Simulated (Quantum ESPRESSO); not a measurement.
Consider MgO (Periclase), space group Fm-3m.

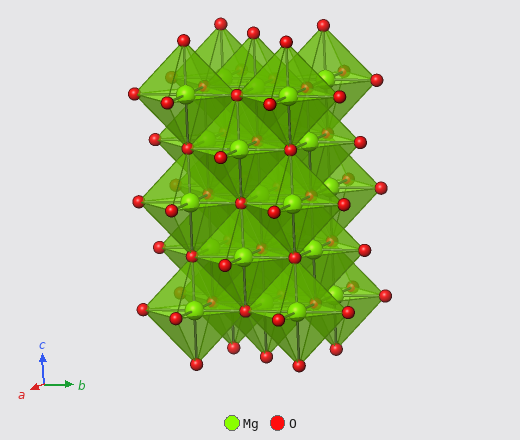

The structure (magnesium green, oxygen red). 1×1×2 conventional cells are drawn. Some periodic images of atoms are drawn too.

```cif
data_structure
_symmetry_space_group_name_H-M 'P 1'
_symmetry_Int_Tables_number 1
_cell_length_a 2.9417
_cell_length_b 2.9417
_cell_length_c 2.9417
_cell_angle_alpha 60.000
_cell_angle_beta 60.000
_cell_angle_gamma 60.000
_cell_volume 18.00
loop_
_atom_site_label
_atom_site_type_symbol
_atom_site_fract_x
_atom_site_fract_y
_atom_site_fract_z
_atom_site_occupancy
Mg1 Mg 0.00000 0.00000 0.00000 1
O2 O 0.50000 0.50000 0.50000 1
```

Level of theory: DFT LDA, scalar-relativistic, plane waves, PseudoDojo norm-conserving pseudopotentials, in Quantum ESPRESSO 7.5. Settings: cutoff 84 Ry, 12×12×12 k-mesh, fixed occupations, response threshold 1.00e-18, field response on, q point (0, 0, 0).

The database entry behind the starting cell differs from later determinations by our own check (about 0.1 % long), so it need not match the best structure at ambient conditions.

**Question.** Predict the Born charge (rows field, columns displacement), before the sum rule.

Neutrality makes the Born charges add up to zero. The most electronegative element, O, alone carries negative charge. Mean Born charge (rows field, columns displacement), before the sum rule: Mg1 1.97, O2 -1.97 e.

Born charge (rows field, columns displacement), before the sum rule (e), principal values of the symmetric part by kind of site:

```csv
atom,atoms with these values,low,middle,high,mean
Mg1,1,1.97,1.97,1.97,1.97
O2,1,-1.97,-1.97,-1.97,-1.97
```

In full for Mg1:

```
1.97 0.00 0.00
0.00 1.97 0.00
0.00 0.00 1.97
```

Measured cost of this study's runs, whether or not they are used above (LDA, MgO, 2 atoms, k-mesh 12×12×12, cutoff 84 Ry), all on 4 MPI ranks of Arm Neoverse N1, shared host:

| program | run | wall time |
| --- | --- | --- |
| Quantum ESPRESSO's pw.x | SCF | 15 s |
| Quantum ESPRESSO's ph.x | phonons by linear response | 3.4 min |

Each time is that of one step. Some steps read the files of earlier runs, which need not all be listed here.

[Host names and launcher messages were left out of these logs when they were recorded.]

[Logs are printed without paths, hosts, clocks, repeated set-up lines and the standing remarks that a program may print on its own settings, such as how far it seeks lower states.]

[Hosts, paths, dates, database ids (printed as entryN), source tags and the programs' standing remarks are cut or masked in the printed files.]
